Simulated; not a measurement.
# V_Br(1) in Li₆MgBr₈ by LDA and r²SCAN

A Br vacancy (V_Br(1)) in Li₆MgBr₈ (Fm3̄m), in a supercell of 60 atoms, run with LDA and with r²SCAN, both on PBEsol geometries. Chemical potentials are those of the pure elements in each functional. For Br this is the Br-rich limit, where the defect costs the most; other conditions shift all charge states alike. Each panel has its own valence edge at zero. The table lists the levels that lie inside the gap in both.

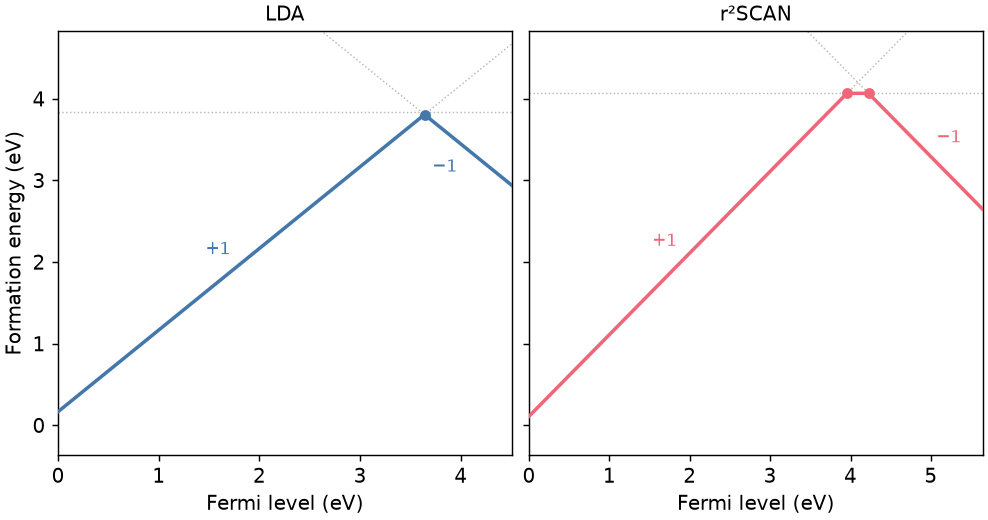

| level above the valence edge (eV) | LDA | r²SCAN |
| --- | --- | --- |
| ε(+1/0) | 3.67 | 3.96 |
| ε(+1/−1) | 3.64 | 4.09 |
| ε(0/−1) | 3.61 | 4.22 |
| gap | 4.51 | 5.64 |

The gap opens from 4.51 eV in LDA to 5.64 eV in r²SCAN. Through the gap the lowest state goes +1 → −1 in LDA and +1 → 0 → −1 in r²SCAN. Of the levels inside both gaps, counted from each one's valence edge, ε(0/−1) moves the most, up by 0.62 eV. Charge states from +1 to −1 were run. Dotted lines continue the other charge states. Whether Li₆MgBr₈ takes this structure at room conditions isn't tested here.

Values given without a source come from calculations.

Measured cost of this study's runs, whether or not they are used above, all on 4 threads of Arm Neoverse V2, shared host:

| run | level | formula | atoms | charge | k-mesh | cutoff | wall time |
| --- | --- | --- | --- | --- | --- | --- | --- |
| SCF | LDA | Li24Mg4Br31 | 59 | -1 | 1×1×1 | 420 eV | 9.5 s |
| SCF and fields at the nuclei | LDA, spin-polarised | Li24Mg4Br31 | 59 | 0 | 1×1×1 | 420 eV | 24 s |
| SCF | LDA | Li24Mg4Br31 | 59 | +1 | 1×1×1 | 420 eV | 9.6 s |
| SCF | LDA | Li6MgBr8 | 60 | 0 | 1×1×1 | 420 eV | 12 s |
| place-levels (post-processing) | LDA | Li24Mg4Br31 | 59 | 0 | – | – | 0.25 s |
| SCF | r2SCAN | Li24Mg4Br31 | 59 | -1 | 1×1×1 | 500 eV | 17 s |
| SCF and fields at the nuclei | r2SCAN, spin-polarised | Li24Mg4Br31 | 59 | 0 | 1×1×1 | 500 eV | 63 s |
| SCF | r2SCAN | Li24Mg4Br31 | 59 | +1 | 1×1×1 | 500 eV | 16 s |
| SCF | r2SCAN | Li6MgBr8 | 60 | 0 | 1×1×1 | 500 eV | 18 s |
| place-levels (post-processing) | r2SCAN | Li24Mg4Br31 | 59 | 0 | – | – | 0.27 s |

Each time is that of one step. Some steps read the files of earlier runs, which need not all be listed here.
